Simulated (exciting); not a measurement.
Consider AlN, space group P6_3mc.

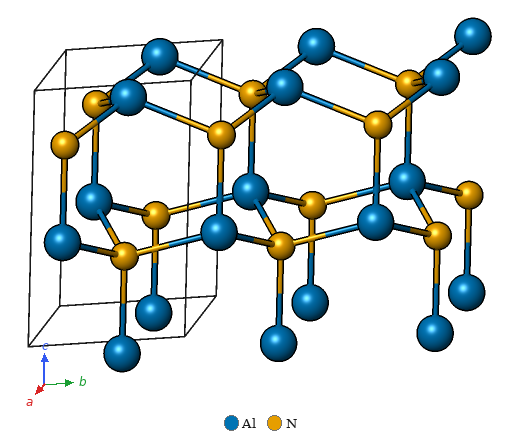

The structure (aluminium blue, nitrogen orange). 2×3×1 cells are drawn. Some periodic images of atoms are drawn too.

```xyz
4
Lattice="3.1130 0.0000 0.0000 -1.5565 2.6959 0.0000 0.0000 0.0000 4.9810" Properties=species:S:1:pos:R:3 pbc="T T T"
Al    1.5565    0.8986    2.4905
Al    0.0000    1.7973    0.0000
N     1.5565    0.8986    4.3833
N     0.0000    1.7973    1.8928
```

Absorber: atom 3, with 4 Al at 1.89 Å (tetrahedral, site symmetry 3m). Method: exciting, all-electron LAPW+lo, LDA, exchange and screened direct term (singlet BSE), 5×5×3 shifted k points, 17 conduction bands, |G+q| up to 3 bohr⁻¹, full RPA screening with nempty = 38, Lorentzian half width 0.45 eV.

The database entry behind the starting cell differs from later determinations by our own check (inner coordinate u about 0.002 short), so it need not match the best structure at ambient conditions.

**Question.** Predict the N K near-edge structure at this level.

Bound core exciton? Undecided on this mesh: the first bright state (over 5 % of the brightest) lies at -0.42 eV from the Kohn–Sham onset and at -1.11 eV from the lowest bare transition of its own mesh. Maxima (height): 0.3 eV (1.00), 3.0 eV (0.79), 5.6 eV (0.59) and 9.7 eV (0.19).

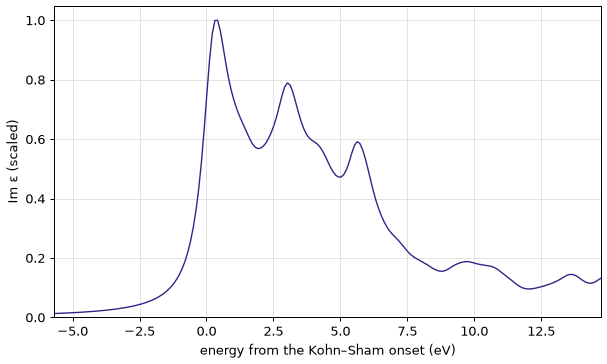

Energy from the Kohn–Sham onset, core level to the lowest empty state found on the meshes used; Im ε in relative units.

With 75 k points the binding energies are rough, and fine structure above the first lines is partly noise of the mesh. Exchange and the short-range direct term aren't converged in the kernel cutoff. The zero comes from the unshifted 6×6×3 ground-state mesh; it is exact only where the band minimum lies on that mesh. The Kohn–Sham onset, 374 eV, is no photon energy: the scale needs a rigid shift. No quasiparticle correction widens the gap or stretches the bands. Vibrations and energy-dependent lifetimes are left out. The structure is a published determination, not relaxed.

Wall times in the study that this comes from, which may hold more runs than are used here (exciting, LDA, LAPW, AlN, 4 atoms), all on 4 MPI ranks of Arm Neoverse V1, shared host:

| run | k-mesh | empty bands | runs | wall time |
| --- | --- | --- | --- | --- |
| SCF | 6×6×3 | – | 2 | 50 to 51 s each |
| core-level BSE | 5×5×3 | 17 | 1 | 8.3 min |

Each time is that of one step. Some steps read the files of earlier runs, which need not all be listed here.

[Banner, clock and machine lines of the logs are left out without a mark of their own.]

[Logs are printed without paths, hosts, clocks, repeated set-up lines and the standing remarks that a program may print on its own settings, such as how far it seeks lower states.]

[Hosts, paths, dates, database ids (printed as entryN), source tags and the programs' standing remarks are cut or masked in the printed files.]
